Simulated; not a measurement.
Consider SnO.

Input

```
crystal:
  lattice:
    - [3.8389522158, 0.0, 0.0]
    - [0.0, 3.8389522158, 0.0]
    - [0.0, 0.0, 4.9192779074]
  atoms:
    - { symbol: Sn, position: [0.5, 0.0, 0.76462614] }
    - { symbol: Sn, position: [0.0, 0.5, 0.23537386] }
    - { symbol: O, position: [0.0, 0.0, 0.0] }
    - { symbol: O, position: [0.5, 0.5, 0.0] }
hamiltonian:
  xc: r2scan
  pseudopotentials: { kind: paw }
  dispersion: d4
kpoints:
  mp_grid: { grid: [7, 7, 6] }
scf:
  occupations: { method: fermi_dirac, width: 0.05 }
output:
  forces: true
  stress: true
  eigenvalues: true
  write_density: true
  write_potential: true
  elf: true
  volumetric_format: npy
```

Launched as:

```sh
dft run input.yaml --threads 2 --pin off --max-ram 5120MiB --backend cpu --events-out ev --progress --plain --runs-dir out
```

Below, planes, directions and counts refer to the conventional cell (a = 3.84 Å, b = 3.84 Å, c = 4.92 Å, α = 90.00°, β = 90.00°, γ = 90.00°).

Space group P4/nmm; a structure from a database of computed crystals, not necessarily the ambient phase; not relaxed (largest force 0.4 eV/Å); computed pressure about −3 GPa in this cell.

All numbers below come from Kohn-Sham DFT of a periodic cell, r2SCAN with D4, built-in PAW.

> Predict the valence pseudo-density and electron localisation function between the atoms.

Sn–O (2.24 Å): ρ at the midpoint is about 0.45 e/Å³; the ELF peaks at about 0.85 in the valence shell of O, 0.6 Å from its nucleus, and is about 0.20 at the midpoint: no shared electron pair shows on this line.

> Does the calculation give a band gap?

It is gapped, with a Kohn–Sham gap of 0.58 eV on the k-point mesh (the band edges may lie off the mesh, which would make the gap smaller).

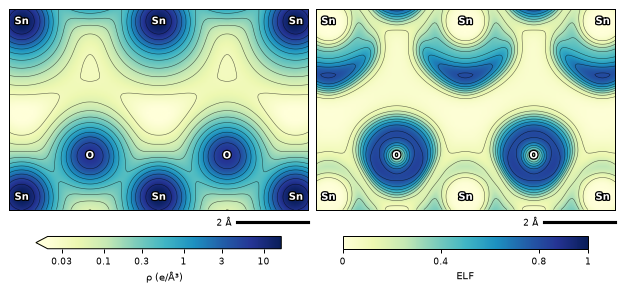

Computed valence pseudo-density and electron localisation function on the (100) plane of the conventional cell, in this order. 

Core electrons are frozen (PAW), and the valence fields are smoothed inside the atomic spheres.

Time and hardware: the r2SCAN+D4 single point behind this (4 atoms in its input) took 3.2 s (wall time) on 2 threads of Intel Xeon Platinum 8581C (Emerald Rapids), with a peak memory of 0.59 GiB. The host was shared with other jobs. The program was a development build.
